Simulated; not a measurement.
# Br₂ClH₂HfN: a spread of methods and bases

How do the results and run time of Br₂ClH₂HfN respond when the settings are drawn wide?

The runs use an electronic-structure code, Gaussian basis; the settings change from run to run.

### Step 1. The relaxed structure

The structure was relaxed beforehand with PBE0-D4 in a triple-zeta def2 set. Hf takes a core potential in def2 sets; no spin-orbit term is included.

SMILES `[NH2][Hf]([Cl])([Br])[Br]`, 7 atoms, charge 0, spin multiplicity 1.

Atoms are counted from 1 here; the program's logs count them from 0.

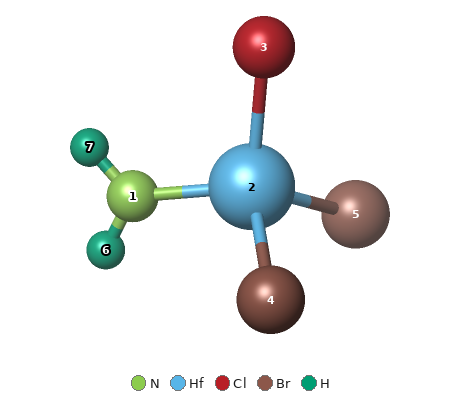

The structure; nitrogen green, hafnium blue, chlorine red, bromine brown, hydrogen teal; atoms are numbered from 1 in the order of the file.

As a file:

```
N    -0.5545    0.6956    0.9298
Hf    0.3305   -0.3980   -0.4791
Cl    2.1072   -1.4819    0.5687
Br   -1.3612   -1.9779   -1.4128
Br    1.1005    1.1283   -2.2992
H    -1.3963    1.2437    0.8106
H    -0.2262    0.7902    1.8818
```

### Step 2. r2SCANh/def2-TZVPP

This run has charge +1, multiplicity 2, atoms shaken by 0.08 Å.

The input, in.yaml:

```yaml
crystal:
  periodic: [false, false, false]
  atoms:
    - {symbol: N, position_ang: [-0.553653, 0.730711, 1.136832]}
    - {symbol: Hf, position_ang: [0.340590, -0.377773, -0.320012]}
    - {symbol: Cl, position_ang: [2.024164, -1.481731, 0.662143]}
    - {symbol: Br, position_ang: [-1.289746, -1.988994, -1.482717]}
    - {symbol: Br, position_ang: [1.136693, 1.186155, -2.148766]}
    - {symbol: H, position_ang: [-1.521110, 1.221711, 0.825236]}
    - {symbol: H, position_ang: [-0.360253, 0.822058, 1.806520]}
basis:
  gaussian: {orbitals: def2-TZVPP}
total_charge: 1
magnetization: {spin_polarized: true, initial_magnetization: 1}
hamiltonian: {xc: {name: r2SCANh}}
output: {forces: true}
```

Run with:

```bash
> dft run in.yaml --threads 4 --pin off --events-out ev --progress --plain --max-ram 10444MiB
```

The program printed:

```text
Functional definition: r2SCANh
  name "r2SCANh"
  cite "Bursch, Neugebauer, Ehlert & Grimme, J. Chem. Phys. 156, 134105 (2022) doi:10.1063/5.0086040"
  cite "Furness, Kaplan, Ning, Perdew & Sun, J. Phys. Chem. Lett. 11, 8208 (2020) doi:10.1021/acs.jpclett.0c02405"
  cite "Furness, Kaplan, Ning, Perdew & Sun, J. Phys. Chem. Lett. 11, 9248 (2020) doi:10.1021/acs.jpclett.0c03077"
  parent r2scan
  parameter a = 0.1
  parameter k0 = 0.174
  parameter k1 = 0.065
  parameter a1 = 4.9479
  exchange = (1 - a)*r2scan_x(k0 = k0, k1 = k1, a1 = a1) + a*exact_x
  correlation = r2scan_c
1707 factors; their error is unknown
mean field evaluation 1: about -155419.0573 eV, gradient 6.6e1 eV
mean field evaluation 2: about -155330.4164 eV, gradient 1.2e2 eV
mean field evaluation 4: about -155435.1368 eV, gradient 1.7e1 eV
mean field evaluation 8: about -155436.4682 eV, gradient 1.9e0 eV
mean field evaluation 16: about -155436.8288 eV, gradient 1.2e-1 eV
mean field evaluation 32: about -155436.8289 eV, gradient 1.2e-4 eV
mean field evaluation 64: about -155436.3957 eV, gradient 2.3e0 eV
mean field -155436.82887151 eV, -5712.1981021613 hartree, gradient 7.5e-6 eV, S^2 0.770730; 8 other end points of the search recorded, 0 dependent functions left out
the calculation of the forces begins
reference -155436.82888419 eV, -5712.1981026271 hartree; 54, 53 occupied and 199, 200 virtual orbitals, 1707 factors
Total energy: -155436.82888419 eV, -5712.1981026271 hartree
Atom 0 at    -0.553653     0.730711     1.136832 Å, force   -14.501177    -3.942501   -40.506961 eV/Å
Atom 1 at     0.340590    -0.377773    -0.320012 Å, force    -0.200011    -0.696195    -2.136644 eV/Å
Atom 2 at     2.024164    -1.481731     0.662143 Å, force     0.572214    -0.318660     0.370030 eV/Å
Atom 3 at    -1.289746    -1.988994    -1.482717 Å, force     0.475835     0.641633     0.549906 eV/Å
Atom 4 at     1.136693     1.186155    -2.148766 Å, force    -0.212118    -0.253271     0.526777 eV/Å
Atom 5 at    -1.521110     1.221711     0.825236 Å, force     2.990425    -1.281339     1.443036 eV/Å
Atom 6 at    -0.360253     0.822058     1.806520 Å, force    10.874833     5.850333    39.753855 eV/Å
Dipole moment:    -0.450420     0.562751     0.711902 e Å
```

Wall time 60 s (4 threads of Arm Neoverse V2, shared host); peak memory 1.8 GiB.

Largest force 43.205 eV/Å, ⟨S²⟩ 0.771.

### Step 3. SPW92/x2c-TZVPPall

This run has multiplicity 3.

The input, in.yaml:

```yaml
crystal:
  periodic: [false, false, false]
  atoms:
    - {symbol: N, position_ang: [-0.554524, 0.695615, 0.929836]}
    - {symbol: Hf, position_ang: [0.330531, -0.398009, -0.479060]}
    - {symbol: Cl, position_ang: [2.107199, -1.481899, 0.568730]}
    - {symbol: Br, position_ang: [-1.361240, -1.977892, -1.412768]}
    - {symbol: Br, position_ang: [1.100547, 1.128349, -2.299218]}
    - {symbol: H, position_ang: [-1.396316, 1.243686, 0.810648]}
    - {symbol: H, position_ang: [-0.226187, 0.790159, 1.881830]}
basis:
  gaussian: {orbitals: x2c-TZVPPall}
magnetization: {spin_polarized: true, initial_magnetization: 2}
hamiltonian: {xc: {name: SPW92}}
```

The command is unchanged.

The program printed:

```text
Functional definition: SPW92
  name "SPW92"
  cite "Dirac, Proc. Camb. Phil. Soc. 26, 376 (1930) doi:10.1017/S0305004100016108"
  cite "Slater, Phys. Rev. 81, 385 (1951) doi:10.1103/PhysRev.81.385"
  cite "Perdew & Wang, Phys. Rev. B 45, 13244 (1992) doi:10.1103/PhysRevB.45.13244"
  exchange = slater_x
  correlation = pw_c
2121 factors; their error is unknown
mean field evaluation 1: about -565746.0851 eV, gradient 6.6e1 eV
mean field evaluation 2: about -565587.6610 eV, gradient 1.4e2 eV
mean field evaluation 4: about -565759.4250 eV, gradient 2.5e1 eV
mean field evaluation 8: about -565762.4821 eV, gradient 6.8e0 eV
mean field evaluation 16: about -565762.8388 eV, gradient 2.0e-1 eV
mean field evaluation 32: about -565762.8389 eV, gradient 6.1e-5 eV
mean field evaluation 64: about -565762.4010 eV, gradient 6.7e0 eV
mean field evaluation 96: about -565761.7641 eV, gradient 3.7e0 eV
mean field -565762.83886646 eV, -20791.4008405168 hartree, gradient 7.0e-6 eV, S^2 2.002095; 10 other end points of the search recorded, 0 dependent functions left out
reference -565762.83892820 eV, -20791.4008427857 hartree; 85, 83 occupied and 209, 211 virtual orbitals, 2121 factors
Total energy: -565762.83892820 eV, -20791.4008427857 hartree
Relativity: scalar
```

It took 29 s on 4 threads of Arm Neoverse V2, shared host; peak memory 1 GiB.

⟨S²⟩ 2.002.

### Step 4. B2PLYP/def2-TZVPD

This run has atoms shaken by 0.15 Å, the search for lower states set to off.

The input, in.yaml:

```yaml
crystal:
  periodic: [false, false, false]
  atoms:
    - {symbol: N, position_ang: [-0.656685, 0.590961, 0.890200]}
    - {symbol: Hf, position_ang: [0.308175, -0.226830, -0.465753]}
    - {symbol: Cl, position_ang: [2.030863, -1.494354, 0.387573]}
    - {symbol: Br, position_ang: [-1.167833, -2.029114, -1.441654]}
    - {symbol: Br, position_ang: [1.050961, 1.333910, -2.097053]}
    - {symbol: H, position_ang: [-1.239860, 0.896734, 0.785448]}
    - {symbol: H, position_ang: [0.074698, 0.968997, 1.628394]}
basis:
  gaussian: {orbitals: def2-TZVPD}
hamiltonian: {xc: {name: B2PLYP}}
scf: {lower_state_search: off}
output: {forces: true}
```

Launched as before.

The program printed:

```text
Functional definition: B2PLYP
  name "B2PLYP"
  cite "Grimme, J. Chem. Phys. 124, 034108 (2006) doi:10.1063/1.2148954"
  cite "Becke, Phys. Rev. A 38, 3098 (1988) doi:10.1103/PhysRevA.38.3098"
  cite "Lee, Yang & Parr, Phys. Rev. B 37, 785 (1988) doi:10.1103/PhysRevB.37.785"
  parameter a = 0.53
  parameter c = 0.27
  exchange = (1 - a)*b88_x + a*exact_x
  correlation = (1 - c)*lyp_c + c*(mp2_os + mp2_ss)
these checks for a lower state are left out or cut short: starts, cluster_reference, orbital_swaps, neighbouring_geometries, increment
1758 factors; integrals over basis functions are off by at most 9.3e-4 eV
mean field evaluation 1: about -155398.1273 eV, gradient 7.0e1 eV
mean field evaluation 2: about -155398.2247 eV, gradient 7.0e1 eV
mean field evaluation 4: about -155406.8237 eV, gradient 1.1e1 eV
mean field evaluation 8: about -155407.1003 eV, gradient 1.3e0 eV
mean field evaluation 16: about -155407.1047 eV, gradient 4.7e-4 eV
mean field -155407.10470844 eV, -5711.1057593161 hartree, gradient 3.8e-6 eV, S^2 0.000000; 0 other end points of the search recorded, 0 dependent functions left out
24 core orbitals not correlated: weight in the atoms' cores, before any rotation towards them, 1.000 or more for the frozen orbitals, at most 0.000 for the correlated occupied ones
reference -155407.10491035 eV, -5711.1057667364 hartree; 30, 30 occupied and 204, 204 virtual orbitals, 1758 factors
second order -40.40412486 eV of doubles, -0.00000000 eV of singles
the calculation of the forces begins
Total energy: -155418.01402407 eV, -5711.5066692708 hartree
Atom 0 at    -0.656685     0.590961     0.890200 Å, force    46.852068   -21.612474    12.438900 eV/Å
Atom 1 at     0.308175    -0.226830    -0.465753 Å, force     1.280712    -4.598795    -2.891606 eV/Å
Atom 2 at     2.030863    -1.494354     0.387573 Å, force     0.866369    -0.205407     0.589265 eV/Å
Atom 3 at    -1.167833    -2.029114    -1.441654 Å, force    -0.131812     0.273776    -0.070262 eV/Å
Atom 4 at     1.050961     1.333910    -2.097053 Å, force     0.718888     1.722839    -1.628488 eV/Å
Atom 5 at    -1.239860     0.896734     0.785448 Å, force   -46.850462    25.109290    -6.845289 eV/Å
Atom 6 at     0.074698     0.968997     1.628394 Å, force    -2.735764    -0.689229    -1.592520 eV/Å
Dipole moment:    -0.099864     0.560126     0.421147 e Å
Checks for a lower state left out: starts, cluster_reference, orbital_swaps, neighbouring_geometries, increment
```

Run time: 28 s. Hardware: 4 threads of Arm Neoverse V2, shared host; peak memory 1.1 GiB.

Largest force 53.594 eV/Å, dipole 3.40 D.

### Step 5. rPW86-PBE/def2-TZVP

Set apart from the defaults: D4 dispersion, relativity set to scalar, high accuracy.

The input, in.yaml:

```yaml
crystal:
  periodic: [false, false, false]
  atoms:
    - {symbol: N, position_ang: [-0.554524, 0.695615, 0.929836]}
    - {symbol: Hf, position_ang: [0.330531, -0.398009, -0.479060]}
    - {symbol: Cl, position_ang: [2.107199, -1.481899, 0.568730]}
    - {symbol: Br, position_ang: [-1.361240, -1.977892, -1.412768]}
    - {symbol: Br, position_ang: [1.100547, 1.128349, -2.299218]}
    - {symbol: H, position_ang: [-1.396316, 1.243686, 0.810648]}
    - {symbol: H, position_ang: [-0.226187, 0.790159, 1.881830]}
basis:
  gaussian: {orbitals: def2-TZVP}
hamiltonian: {xc: {name: rPW86-PBE}, dispersion: d4, pseudopotentials: {relativity: scalar}}
accuracy: high
output: {forces: true}
```

Launched as before.

The program printed:

```text
Functional definition: rPW86-PBE
  name "rPW86-PBE"
  cite "Murray, Lee & Langreth, J. Chem. Theory Comput. 5, 2754 (2009) doi:10.1021/ct900365q"
  cite "Perdew, Burke & Ernzerhof, Phys. Rev. Lett. 77, 3865 (1996) doi:10.1103/PhysRevLett.77.3865"
  parent pbe
  exchange = rpw86_x
  correlation = pbe_c
3464 factors; integrals over basis functions are off by at most 1.3e-6 eV
mean field evaluation 1: about -156884.0128 eV, gradient 8.3e1 eV
mean field evaluation 2: about -156802.1806 eV, gradient 1.7e2 eV
mean field evaluation 4: about -156894.1273 eV, gradient 3.0e1 eV
mean field evaluation 8: about -156896.6830 eV, gradient 5.5e-1 eV
mean field evaluation 16: about -156896.6848 eV, gradient 1.5e-4 eV
mean field -156896.68480573 eV, -5765.8468182178 hartree, gradient 1.8e-8 eV, S^2 0.000000; 0 other end points of the search recorded, 0 dependent functions left out
the calculation of the forces begins
reference -156896.68481906 eV, -5765.8468187077 hartree; 54, 54 occupied and 162, 162 virtual orbitals, 3464 factors
Total energy: -156896.94436049 eV, -5765.8563566796 hartree
Relativity: scalar
Atom 0 at    -0.554524     0.695615     0.929836 Å, force    -0.141428     0.165265     0.209805 eV/Å
Atom 1 at     0.330531    -0.398009    -0.479060 Å, force     0.120138    -0.179974    -0.284116 eV/Å
Atom 2 at     2.107199    -1.481899     0.568730 Å, force     0.297511    -0.181064     0.175390 eV/Å
Atom 3 at    -1.361240    -1.977892    -1.412768 Å, force    -0.215101    -0.195222    -0.118496 eV/Å
Atom 4 at     1.100547     1.128349    -2.299218 Å, force     0.093893     0.194937    -0.231963 eV/Å
Atom 5 at    -1.396316     1.243686     0.810648 Å, force    -0.229952     0.158723    -0.011816 eV/Å
Atom 6 at    -0.226187     0.790159     1.881830 Å, force     0.074939     0.037337     0.261196 eV/Å
Dipole moment:    -0.214717     0.278501     0.430987 e Å
```

Wall time 23 s (4 threads of Arm Neoverse V2, shared host); peak memory 1.3 GiB.

Largest force 0.390 eV/Å, dipole 2.67 D.

### Step 6. B2PLYP/def2-TZVP

in.yaml: that of step 5 with these lines changed.

```diff
@@ -12,4 +12,3 @@
   gaussian: {orbitals: def2-TZVP}
-hamiltonian: {xc: {name: rPW86-PBE}, dispersion: d4, pseudopotentials: {relativity: scalar}}
-accuracy: high
+hamiltonian: {xc: {name: B2PLYP}}
 output: {forces: true}
```

Same command.

The program printed:

```text
Functional definition: B2PLYP
  name "B2PLYP"
  cite "Grimme, J. Chem. Phys. 124, 034108 (2006) doi:10.1063/1.2148954"
  cite "Becke, Phys. Rev. A 38, 3098 (1988) doi:10.1103/PhysRevA.38.3098"
  cite "Lee, Yang & Parr, Phys. Rev. B 37, 785 (1988) doi:10.1103/PhysRevB.37.785"
  parameter a = 0.53
  parameter c = 0.27
  exchange = (1 - a)*b88_x + a*exact_x
  correlation = (1 - c)*lyp_c + c*(mp2_os + mp2_ss)
1518 factors; integrals over basis functions are off by at most 1.3e-3 eV
mean field evaluation 1: about -155407.6651 eV, gradient 5.7e1 eV
mean field evaluation 2: about -155407.7764 eV, gradient 5.7e1 eV
mean field evaluation 4: about -155414.0114 eV, gradient 8.5e0 eV
mean field evaluation 8: about -155414.2089 eV, gradient 1.2e0 eV
mean field evaluation 16: about -155414.2126 eV, gradient 4.0e-4 eV
mean field -155414.21262032 eV, -5711.3669702597 hartree, gradient 3.3e-6 eV, S^2 0.000000; 0 other end points of the search recorded, 0 dependent functions left out
24 core orbitals not correlated: weight in the atoms' cores, before any rotation towards them, 1.000 or more for the frozen orbitals, at most 0.000 for the correlated occupied ones
reference -155414.21280399 eV, -5711.3669770097 hartree; 30, 30 occupied and 162, 162 virtual orbitals, 1518 factors
second order -40.22894592 eV of doubles, -0.00000000 eV of singles
the calculation of the forces begins
Total energy: -155425.07461939 eV, -5711.7661413631 hartree
Atom 0 at    -0.554524     0.695615     0.929836 Å, force    -0.120791     0.151247     0.213318 eV/Å
Atom 1 at     0.330531    -0.398009    -0.479060 Å, force     0.041637    -0.079011    -0.160908 eV/Å
Atom 2 at     2.107199    -1.481899     0.568730 Å, force     0.186376    -0.112066     0.116601 eV/Å
Atom 3 at    -1.361240    -1.977892    -1.412768 Å, force    -0.137649    -0.133521    -0.075542 eV/Å
Atom 4 at     1.100547     1.128349    -2.299218 Å, force     0.067847     0.125691    -0.151878 eV/Å
Atom 5 at    -1.396316     1.243686     0.810648 Å, force    -0.046713     0.035810     0.004163 eV/Å
Atom 6 at    -0.226187     0.790159     1.881830 Å, force     0.009293     0.011850     0.054245 eV/Å
Dipole moment:    -0.219122     0.287680     0.451458 e Å
```

Run time: 17 s. Hardware: 4 threads of Arm Neoverse V2, shared host; peak memory 0.77 GiB.

Largest force 0.288 eV/Å, dipole 2.78 D.

### Step 7. revPBE0/def2-mTZVP

Set apart from the defaults: atoms shaken by 0.03 Å, D3(BJ) dispersion.

The input, in.yaml:

```yaml
crystal:
  periodic: [false, false, false]
  atoms:
    - {symbol: N, position_ang: [-0.597570, 0.687996, 0.931754]}
    - {symbol: Hf, position_ang: [0.296923, -0.375067, -0.455395]}
    - {symbol: Cl, position_ang: [2.138732, -1.504217, 0.618850]}
    - {symbol: Br, position_ang: [-1.376844, -2.018589, -1.407926]}
    - {symbol: Br, position_ang: [1.152095, 1.158560, -2.309526]}
    - {symbol: H, position_ang: [-1.354724, 1.290631, 0.782843]}
    - {symbol: H, position_ang: [-0.226715, 0.856634, 1.888435]}
basis:
  gaussian: {orbitals: def2-mTZVP}
hamiltonian: {xc: {name: revPBE0}, dispersion: d3bj}
output: {forces: true}
```

Launched as before.

The program printed:

```text
Functional definition: revPBE0
  name "revPBE0"
  cite "Zhang & Yang, Phys. Rev. Lett. 80, 890 (1998) doi:10.1103/PhysRevLett.80.890"
  cite "Adamo & Barone, J. Chem. Phys. 110, 6158 (1999) doi:10.1063/1.478522"
  cite "Perdew, Burke & Ernzerhof, Phys. Rev. Lett. 77, 3865 (1996) doi:10.1103/PhysRevLett.77.3865"
  parameter a = 0.25
  parameter kappa = 1.245
  parameter beta = 0.06672455060314922
  exchange = (1 - a)*pbe_x(kappa = kappa, mu = beta*pi^2/3) + a*exact_x
  correlation = pbe_c(beta = beta)
1453 factors; integrals over basis functions are off by at most 1.1e-3 eV
mean field evaluation 1: about -155432.3701 eV, gradient 6.5e1 eV
mean field evaluation 2: about -155398.1105 eV, gradient 1.3e2 eV
mean field evaluation 4: about -155440.2419 eV, gradient 9.8e0 eV
mean field evaluation 8: about -155440.5809 eV, gradient 7.0e-1 eV
mean field evaluation 16: about -155440.5819 eV, gradient 3.0e-4 eV
mean field -155440.58193467 eV, -5712.3360246884 hartree, gradient 1.2e-5 eV, S^2 0.000000; 0 other end points of the search recorded, 0 dependent functions left out
the calculation of the forces begins
reference -155440.58197545 eV, -5712.3360261871 hartree; 54, 54 occupied and 101, 101 virtual orbitals, 1453 factors
Total energy: -155441.00791787 eV, -5712.3516792824 hartree
Atom 0 at    -0.597570     0.687996     0.931754 Å, force     1.521931    -0.362488     1.588870 eV/Å
Atom 1 at     0.296923    -0.375067    -0.455395 Å, force     1.067577    -0.850775    -0.569054 eV/Å
Atom 2 at     2.138732    -1.504217     0.618850 Å, force    -0.726033     0.458976    -0.375372 eV/Å
Atom 3 at    -1.376844    -2.018589    -1.407926 Å, force     0.203883     0.276441     0.122516 eV/Å
Atom 4 at     1.152095     1.158560    -2.309526 Å, force    -0.248847    -0.309076     0.422015 eV/Å
Atom 5 at    -1.354724     1.290631     0.782843 Å, force    -1.460698     1.049044    -0.252861 eV/Å
Atom 6 at    -0.226715     0.856634     1.888435 Å, force    -0.357813    -0.262121    -0.936114 eV/Å
Dipole moment:    -0.318352     0.415245     0.468786 e Å
```

Run time: 3.7 s. Hardware: 4 threads of Arm Neoverse V2, shared host.

Largest force 2.230 eV/Å, dipole 3.37 D.

### Step 8. wB97X-V/def2-SVP

Options: multiplicity 3, coordinates scaled by 0.92, the search for lower states set to light.

The input, in.yaml:

```yaml
crystal:
  periodic: [false, false, false]
  atoms:
    - {symbol: N, position_ang: [-0.510162, 0.639966, 0.855450]}
    - {symbol: Hf, position_ang: [0.304089, -0.366168, -0.440735]}
    - {symbol: Cl, position_ang: [1.938623, -1.363347, 0.523232]}
    - {symbol: Br, position_ang: [-1.252341, -1.819660, -1.299746]}
    - {symbol: Br, position_ang: [1.012504, 1.038081, -2.115281]}
    - {symbol: H, position_ang: [-1.284611, 1.144191, 0.745796]}
    - {symbol: H, position_ang: [-0.208092, 0.726946, 1.731284]}
basis:
  gaussian: {orbitals: def2-SVP}
magnetization: {spin_polarized: true, initial_magnetization: 2}
hamiltonian: {xc: {name: wB97X-V}}
scf: {lower_state_search: light}
```

Launched as before.

The program printed:

```text
Functional definition: wB97X-V
  name "wB97X-V"
  cite "Mardirossian & Head-Gordon, Phys. Chem. Chem. Phys. 16, 9904 (2014) doi:10.1039/C3CP54374A"
  cite "Becke, J. Chem. Phys. 107, 8554 (1997) doi:10.1063/1.475007"
  cite "Vydrov & Van Voorhis, J. Chem. Phys. 133, 244103 (2010) doi:10.1063/1.3521275"
  parameter omega = 0.3/bohr
  parameter cx = 0.167
  parameter cx1 = 0.603
  parameter cx2 = 1.194
  parameter css0 = 0.556
  parameter css1 = -0.257
  parameter cos0 = 1.219
  parameter cos1 = -1.850
  parameter b = 6.0
  parameter c = 0.01
  exchange = spin_sum(e_x_unif_sr(omega)*poly(b97_u_x, 1 - cx, cx1, cx2)) + cx*exact_x_sr(omega) + exact_x_lr(omega)
  correlation = spin_sum(e_c_pw_same_spin*poly(b97_u_same, css0, css1))
      + integral(e_c_pw_opposite_spin*poly(b97_u_opposite, cos0, cos1)) + vv10(b, c)
1331 factors; integrals over basis functions are off by at most 1.2e-3 eV
285 factors; integrals over basis functions are off by at most 1.3e-5 eV
mean field evaluation 1: about -155399.0647 eV, gradient 3.8e1 eV
mean field evaluation 2: about -155390.6946 eV, gradient 5.7e1 eV
mean field evaluation 4: about -155405.4104 eV, gradient 2.1e0 eV
mean field evaluation 8: about -155405.6153 eV, gradient 6.7e-1 eV
mean field evaluation 16: about -155405.7929 eV, gradient 3.5e-1 eV
mean field evaluation 32: about -155405.8119 eV, gradient 3.2e-3 eV
mean field evaluation 64: about -155405.4432 eV, gradient 2.9e0 eV
mean field -155405.81189150 eV, -5711.0582491700 hartree, gradient 2.0e-5 eV, S^2 2.013188; 6 other end points of the search recorded, 0 dependent functions left out
reference -155405.81188820 eV, -5711.0582490488 hartree; 55, 53 occupied and 83, 85 virtual orbitals, 1331 factors
Total energy: -155405.81188820 eV, -5711.0582490488 hartree
```

Wall time 43 s (4 threads of Arm Neoverse V2, shared host); peak memory 0.96 GiB.

⟨S²⟩ 2.013.

[end of part 1 of 2]
